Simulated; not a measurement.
## Bi2S2O: optical-spectrum calculation

Bi2S2O (10 atoms in the cell), computed with DFT PBEsol, scalar-relativistic, plane waves, PAW, no spin polarisation.

The structure derives from a Materials Project entry.

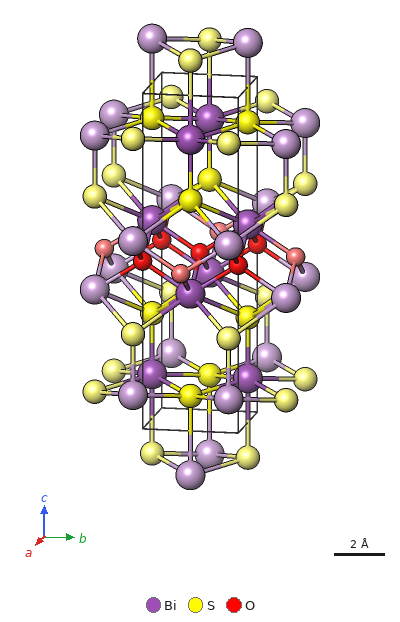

*The structure (ball-and-stick view of the cell of the calculation, seen slightly off an axis; neighbours outside the cell are drawn fainter).*

Input:
```yaml
crystal:
  lattice:
    - [3.9336546669, 0.0, 0.0]
    - [0.0, 3.9336546669, 0.0]
    - [0.0, 0.0, 13.8639100871]
  atoms:
    - { symbol: Bi, position: [0.0, 0.5, 0.8680008291] }
    - { symbol: Bi, position: [0.5, 0.0, 0.1319991709] }
    - { symbol: Bi, position: [0.5, 0.0, 0.5908781476] }
    - { symbol: Bi, position: [0.0, 0.5, 0.4091218524] }
    - { symbol: S, position: [0.5, 0.0, 0.8956684968] }
    - { symbol: S, position: [0.0, 0.5, 0.1043315032] }
    - { symbol: S, position: [0.0, 0.5, 0.6867295307] }
    - { symbol: S, position: [0.5, 0.0, 0.3132704693] }
    - { symbol: O, position: [0.0, 0.0, 0.5] }
    - { symbol: O, position: [0.5, 0.5, 0.5] }
basis:
  ecutwfc: 420
kpoints:
  mp_grid: { grid: [8, 8, 2] }
hamiltonian:
  xc: pbesol
scf:
  occupations: { method: gaussian, width: 0.02 }
  n_extra_bands: 40
output:
  forces: false
  stress: false
  eigenvalues: true
  optics: { e_range: [0, 14], sigma: 0.1, nscf_kmesh: { grid: [12, 12, 3] } }
checkpoint:
  read: start.run
  write: ck
  compress: false
  write_wavefunctions: false
  write_every: 100000
```

Run on 4 threads of Intel Xeon @ 2.50GHz (Skylake/Cascade Lake), 189 GiB of memory available, shared host.

Launched with:
```bash
dft run input.yaml --threads 4 --pin off --max-ram 10240MiB --backend cpu --events-out ev --progress --plain --runs-dir out
```

Output:
```
Warning: checkpoint.read: basis.xc_grid differs: saved 2, current 1 (points along each axis for each point of the dense box; where the key is left out runs that use forces, runs that use the stress, dielectric runs by a finite field, finite-displacement phonons, runs of phonons.displacement_patterns under a GGA or a meta-GGA, phonons by method: dfpt, dielectric runs by the response, runs on support functions, runs on PAW files under a meta-GGA or a hybrid on one, runs at kind: all_electron or under a hybrid on a GGA, runs under a text's formulas of a gradient, and runs on PAW files that evaluate rPW86 or Becke's exchange or LYP's correlation can take a finer level, which can go by the root key accuracy; a number is taken as typed: the saved number, typed, holds this deck to the state's level, where the deck is accepted there); the SCF iterates at this deck's level from the saved density; a trajectory continued from that state goes on on another energy surface; basis.xc_grid: 2, typed and accepted, keeps it on the saved one
scf.n_extra_bands = 40 over 48 filled bands (N_el = 96.0): the run solves 88 bands
Engine: dft, x86_64-unknown-linux-gnu
Pseudopotentials: kind: paw
Pseudopotential: Bi, paw, valence charge 15, recommended cutoff 420 eV (normal), Bi.paw
Pseudopotential: S, paw, valence charge 6, recommended cutoff 420 eV (normal), S.paw
Pseudopotential: O, paw, valence charge 6, recommended cutoff 420 eV (normal), O.paw
Functional definition: PBEsol
  exchange = pbesol_x
  correlation = pbesol_c
Crystal: 10 atoms, lattice volume = 214.525 Å³
Basis set: ecut = 420 eV, 4231 PW (Γ)
Bands: 88, of which v1, the nominal top of the filled ones, is band 48 counted from 1 (47 counted from 0)
Symmetry: 16 space group operations
Space group: P4/nmm (ITA 129), of the structure as read, at distance tolerance 6.0e-5 Å
k-points: 30 of 128
Non-local potential: Bi, projectors of the file, l = 0: 2, l = 1: 2, l = 2: 2, l = 3: 2
Non-local potential: S, projectors of the file, l = 0: 2, l = 1: 2, l = 2: 2
Non-local potential: O, projectors of the file, l = 0: 2, l = 1: 2, l = 2: 1
PAW form: soft (Blöchl's): semilocal exchange-correlation on the pseudo side does not see the compensation charge
PAW frozen core: Bi, regenerated for the run's functional, and the local potential with it (the file was generated under x = pbe(κ = 0.804, μ = 0.2195149727645171), c = pbe(β = 0.06672455060314922))
PAW frozen core: S, regenerated for the run's functional, and the local potential with it (the file was generated under x = pbe(κ = 0.804, μ = 0.2195149727645171), c = pbe(β = 0.06672455060314922))
PAW frozen core: O, regenerated for the run's functional, and the local potential with it (the file was generated under x = pbe(κ = 0.804, μ = 0.2195149727645171), c = pbe(β = 0.06672455060314922))
PAW one-centre angular grid: Bi, 590 points (default); XC on 64 Gauss nodes
PAW one-centre angular grid: S, 110 points (default); XC on 64 Gauss nodes
PAW one-centre angular grid: O, 110 points (default); XC on 64 Gauss nodes
Initial density: read from a saved state, or passed on in memory by an earlier SCF of this step, an earlier step, the calling program or the single point that the run made first
Initial wavefunctions: pseudopotential atomic-orbital guess
Functional: x = pbesol(κ = 0.804, μ = 0.12345679012345678), c = pbesol(β = 0.046)
iter 1 solved again at ethr=2.56e-7 eV; its pass at ethr=3.10e-3 eV (dr2=2.46e-4 eV) is discarded
SCF iter   1: F=—  HF=-53631.277886 eV  |F-HF|=—  |Δ(HF+E_count)|=         —  Δρ=3.21e-6  dr2=2.66e-8  ethr=2.56e-7  ⟨swp⟩=9.6  Hψ=22698  notcnv=0  defer=1
eigensolver tolerance schedule: the retry pair's looser diagonalisation over-reported the residual by 9245.81 of it (diagonalisation noise at 3.24 of the residual, at the tolerance the schedule requests for it); recorded, not acted on — ethr = c·dr2/N_el stays at c = 1.0e-1
preconditioner: auto → Resta (q_TF=auto, 2.386 Å⁻¹)  ε∞=2.3  [insulator: Δε(μ)=0.942 eV  Ē_g=21.980 eV  σ=0.020 eV  W_gap=1.00  n_scr=50 (ndim 8)  ℏωp=24.8 eV  f_vac=0.001  D(μ)=0.00/eV (n_scr^D=0)  ε∞_Penn≈2.3]
SCF iter   2: F=—  HF=-53631.278156 eV  |F-HF|=—  |Δ(HF+E_count)|=   2.70e-4  Δρ=1.79e-6  dr2=9.75e-9  ethr=2.77e-11  ⟨swp⟩=3.3  Hψ=5690  notcnv=0  defer=1
SCF iter   3: F=—  HF=-53631.278156 eV  |F-HF|=—  |Δ(HF+E_count)|=   9.51e-9  Δρ=6.63e-7  dr2=1.17e-9  ethr=1.02e-11  ⟨swp⟩=2.0  Hψ=2950  notcnv=0  defer=1
SCF iter   4: F=—  HF=-53631.278156 eV  |F-HF|=—  |Δ(HF+E_count)|=  6.18e-10  Δρ=2.79e-7  dr2=8.08e-11  ethr=1.22e-12  ⟨swp⟩=2.0  Hψ=2886  notcnv=0  defer=1
SCF iter   5: F=—  HF=-53631.278156 eV  |F-HF|=—  |Δ(HF+E_count)|=    0.00e0  Δρ=1.32e-7  dr2=1.73e-11  ethr=1.00e-12  ⟨swp⟩=1.0  Hψ=2177  notcnv=0  defer=1
iter 6 did not close the SCF: its close was put off for the readings that it lacked (scf_convergence_deferred on its scf_iter line)
SCF iter   6: F=-53631.278156 eV  HF=-53631.278156 eV  |F-HF|=7.28e-12  |Δ(HF+E_count)|=  2.91e-11  Δρ=1.94e-8  dr2=5.79e-13  ethr=1.00e-12  ⟨swp⟩=1.0  Hψ=2177  notcnv=0  defer=1
iter 7 did not close the SCF: its close was put off for the readings that it lacked (scf_convergence_deferred on its scf_iter line)
SCF iter   7: F=-53631.278156 eV  HF=-53631.278156 eV  |F-HF|=7.28e-12  |Δ(HF+E_count)|=  2.18e-11  Δρ=2.38e-9  dr2=9.74e-15  ethr=1.00e-12  ⟨swp⟩=1.0  Hψ=2177  notcnv=0  defer=1
iter 8 did not close the SCF: its close was put off for the readings that it lacked (scf_convergence_deferred on its scf_iter line)
SCF iter   8: F=-53631.278156 eV  HF=-53631.278156 eV  |F-HF|=7.28e-12  |Δ(HF+E_count)|=  7.28e-12  Δρ=1.12e-9  dr2=1.41e-15  ethr=1.00e-12  ⟨swp⟩=1.0  Hψ=2177  notcnv=0  defer=1
iter 9 did not close the SCF: its close was put off for the readings that it lacked (scf_convergence_deferred on its scf_iter line)
SCF iter   9: F=-53631.278156 eV  HF=-53631.278156 eV  |F-HF|=7.28e-12  |Δ(HF+E_count)|=    0.00e0  Δρ=5.48e-10  dr2=2.32e-16  ethr=1.00e-12  ⟨swp⟩=1.0  Hψ=2177  notcnv=0  defer=1
SCF iter  10: F=-53631.278156 eV  HF=-53631.278156 eV  |F-HF|=1.46e-11  |Δ(HF+E_count)|=  1.46e-11  Δρ=8.92e-11  dr2=1.60e-17  ethr=1.00e-12  ⟨swp⟩=4.0  Hψ=8122  notcnv=0
SCF 1 converged in 10 iterations: F = -53631.278156 eV  dr2 = 1.60e-17
  greatest PAW one-centre occupation: 0.991 electrons in one spin orbital (limit 2), on the Bi atom at site 3 (counted from 0), in its partial waves of l = 2
```

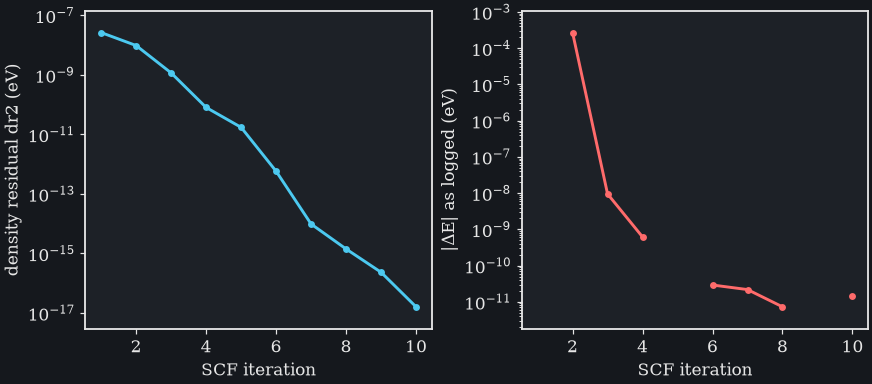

*Convergence of the self-consistent field: density residual dr2 and size of the energy change against the SCF iteration.*

The residual falls at every step.

```
NSCF: frozen V_eff on 56 k-points
Optics k sum: 0 of 56 k-points
Optics k sum: 3 of 56 k-points
Optics k sum: 6 of 56 k-points
Optics k sum: 9 of 56 k-points
Optics k sum: 12 of 56 k-points
Optics k sum: 14 of 56 k-points
Optics k sum: 17 of 56 k-points
Optics k sum: 20 of 56 k-points
Optics k sum: 23 of 56 k-points
Optics k sum: 26 of 56 k-points
Optics k sum: 28 of 56 k-points
Optics k sum: 31 of 56 k-points
Optics k sum: 34 of 56 k-points
Optics k sum: 37 of 56 k-points
Optics k sum: 40 of 56 k-points
Optics k sum: 42 of 56 k-points
Optics k sum: 45 of 56 k-points
Optics k sum: 48 of 56 k-points
Optics k sum: 51 of 56 k-points
Optics k sum: 54 of 56 k-points
Optics k sum: 56 of 56 k-points
Optics k sum: 0 of 56 k-points
Optics k sum: 3 of 56 k-points
Optics k sum: 6 of 56 k-points
Optics k sum: 9 of 56 k-points
Optics k sum: 12 of 56 k-points
Optics k sum: 14 of 56 k-points
Optics k sum: 17 of 56 k-points
Optics k sum: 20 of 56 k-points
Optics k sum: 23 of 56 k-points
Optics k sum: 26 of 56 k-points
Optics k sum: 28 of 56 k-points
Optics k sum: 31 of 56 k-points
Optics k sum: 34 of 56 k-points
Optics k sum: 37 of 56 k-points
Optics k sum: 40 of 56 k-points
Optics k sum: 42 of 56 k-points
Optics k sum: 45 of 56 k-points
Optics k sum: 48 of 56 k-points
Optics k sum: 51 of 56 k-points
Optics k sum: 54 of 56 k-points
Optics k sum: 56 of 56 k-points
NSCF: frozen V_eff on 1 k-points
NSCF: frozen V_eff on 1 k-points
NSCF: frozen V_eff on 1 k-points
SCF converged after 10 iterations
Free energy (F): -53631.278156 eV
Harris-Foulkes:  -53631.278156 eV  (|F-HF|=1.46e-11)
Internal energy: -53631.278156 eV  (E = F + TS)
E sigma→0 (E₀):  -53631.278156 eV
Fermi energy:    9.229206 eV
--- Per-component energies (eV) ---
  E_band       = -396.436457
  E_kinetic    = 1979.478214
  E_local      = -8662.970624  (includes V_loc(G=0)·N_el)
  E_nonlocal   = 2472.948875
  E_hartree    = 3085.662100
  E_xc         = -1134.120505
  E_vxc        = -1116.006050  (∫ρ·V_xc dr)
  E_paw        = -44678.674874  (= ΣΔE_a)
  E_vpaw       = -1241.214067  (= ΣTr[D̂ρ^β])
  E_aug_tail   = 0.002995  (compensation charges beyond the density's cutoff)
  E_ewald      = -6694.281718
  E_core_change = 0.677382  (= ΣΔE_core)
  E_smearing   = -0.000000  (= −TS)
  E_closure    = 0.000000  (closes the sum)
  Σ components = -53631.278156   (vs F -53631.278156, Δ=0.00e0)
--- Band table (eV; the first three rows and the last of 30) ---
  k-point 0: bands = ["-14.0315", "-14.0304", "-13.9912", "-13.9903", "-13.9846", "-13.9799", "-13.9178", "-13.9178", "-13.9136", "-13.9136", "-13.7539", "-13.5788", "-13.5788", "-13.5766", "-13.5625", "-13.5448", "-13.5153", "-13.5124", "-13.5124", "-13.4889", "-10.1242", "-7.6589", "-5.4604", "-5.0494", "-3.4973", "-3.1760", "-0.8884", "0.4553", "0.8264", "1.9073", "3.6431", "3.6431", "4.6574", "5.3168", "5.3168", "5.7143", "5.7143", "6.1463", "6.4339", "6.6201", "6.6201", "7.2837", "7.5630", "7.5630", "7.7153", "7.8464", "7.9488", "7.9488", "10.2211", "11.0006", "12.6075", "12.7845", "12.8625", "12.8625", "13.5903", "13.7431", "13.7431", "13.7436", "14.2007", "14.2007", "15.0380", "15.3514", "15.3514", "15.7351", "15.7987", "16.6532", "16.8395", "16.8395", "18.5082", "19.0109", "19.1867", "19.1943", "19.3619", "19.3619", "20.0103", "20.0823", "20.3965", "20.5933", "20.5933", "20.7495", "21.0885", "21.1131", "21.7969", "21.8910", "21.8910", "21.9774", "22.3643", "22.6112"]
  k-point 1: bands = ["-14.0315", "-14.0304", "-13.9912", "-13.9903", "-13.9846", "-13.9799", "-13.9178", "-13.9178", "-13.9136", "-13.9136", "-13.7539", "-13.5788", "-13.5788", "-13.5766", "-13.5625", "-13.5448", "-13.5153", "-13.5124", "-13.5124", "-13.4889", "-10.1242", "-7.6589", "-5.4742", "-5.0176", "-3.6272", "-3.0418", "-0.8885", "0.1917", "1.2746", "1.6932", "3.6435", "3.6435", "4.6185", "5.3050", "5.3050", "5.7336", "5.7336", "6.3596", "6.4340", "6.6149", "6.6149", "7.1064", "7.5414", "7.5414", "7.6992", "7.7914", "7.9684", "7.9684", "10.3333", "11.1291", "12.5456", "12.7927", "12.9766", "12.9766", "13.3609", "13.4304", "13.4304", "13.5558", "14.4662", "14.4662", "15.2882", "15.2882", "15.3523", "15.3967", "16.3512", "16.8474", "16.8474", "17.0724", "17.9819", "18.5093", "19.1784", "19.2768", "19.2842", "19.2842", "19.7505", "20.2027", "20.2660", "20.6602", "20.7597", "20.7597", "20.8810", "21.4813", "21.7271", "21.7271", "22.0105", "22.4335", "22.5360", "23.0403"]
  k-point 2: bands = ["-14.0268", "-14.0257", "-13.9943", "-13.9935", "-13.9811", "-13.9766", "-13.9196", "-13.9174", "-13.9158", "-13.9135", "-13.7493", "-13.5800", "-13.5775", "-13.5684", "-13.5604", "-13.5428", "-13.5295", "-13.5265", "-13.5046", "-13.4907", "-10.0192", "-7.7263", "-5.3351", "-4.9297", "-3.4084", "-3.1284", "-1.0439", "0.2116", "0.4627", "1.5295", "3.6683", "3.7474", "4.4954", "5.3917", "5.4692", "5.8622", "6.0283", "6.2229", "6.4892", "6.5072", "6.6044", "6.9291", "7.5121", "7.6206", "7.7015", "7.8823", "7.9825", "8.0131", "10.7797", "11.3014", "12.3614", "12.5337", "12.5665", "12.6951", "13.1845", "13.2273", "13.6156", "13.7514", "13.8594", "14.5356", "14.7163", "14.9641", "15.5308", "16.0146", "16.1034", "16.5433", "16.7595", "17.1254", "18.3158", "18.4394", "19.3035", "19.4214", "19.6305", "19.8215", "19.8638", "20.5775", "20.7367", "20.7462", "20.8912", "21.0397", "21.3766", "21.4225", "21.7474", "22.0919", "22.2794", "22.3795", "22.9623", "22.9675"]
  k-point 29: bands = ["-14.0510", "-14.0510", "-13.9613", "-13.9613", "-13.9450", "-13.9450", "-13.9303", "-13.9303", "-13.9240", "-13.9240", "-13.7497", "-13.7497", "-13.5539", "-13.5539", "-13.5157", "-13.5157", "-13.5108", "-13.5108", "-13.4922", "-13.4922", "-8.4437", "-8.4437", "-3.1404", "-3.1404", "-2.8426", "-2.8426", "-1.7173", "-1.7173", "-0.5599", "-0.5599", "3.0660", "3.0660", "3.5986", "3.5986", "3.7930", "3.7930", "4.9866", "4.9866", "5.9175", "5.9175", "6.1512", "6.1512", "7.2477", "7.2477", "7.4066", "7.4066", "7.7048", "7.7048", "11.9199", "11.9199", "12.4783", "12.4783", "12.6389", "12.6389", "13.5385", "13.5385", "14.3247", "14.3247", "14.8962", "14.8962", "15.5957", "15.5957", "17.9879", "17.9879", "18.4683", "18.4683", "19.0510", "19.0510", "19.5358", "19.5358", "21.0442", "21.0442", "21.4905", "21.4905", "21.8324", "21.8324", "21.8669", "21.8669", "22.7243", "22.7243", "23.1314", "23.1314", "23.3007", "23.3007", "23.3630", "23.3630", "23.8696", "23.8696"]
```

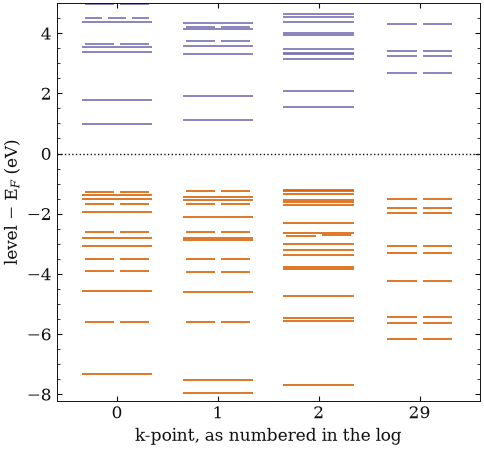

*Kohn–Sham levels near the Fermi level (dotted) at the few k-points that the log prints; levels within 0.02 eV of each other stand side by side.*

Among these points the highest filled and lowest empty levels are 2.21 eV apart; the gap on the full mesh, 0.94 eV, has an edge at a point that isn't printed.

Key numbers:

```json
{"quantity": "outcome", "value": "converged"}
{"quantity": "space group (tolerance 0.01 Å)", "value": "P4/nmm (129)"}
{"quantity": "electrons treated", "value": "96"}
{"quantity": "free energy", "value": "−53631.2782 eV"}
{"quantity": "Fermi energy", "value": "9.229 eV"}
{"quantity": "gap on the k-point mesh", "value": "0.94 eV"}
{"quantity": "wall time", "value": "4.5 min (CPU time 13 min)"}
{"quantity": "peak memory", "value": "3 GiB"}
```

Spin–orbit coupling is left out, which matters for Bi.
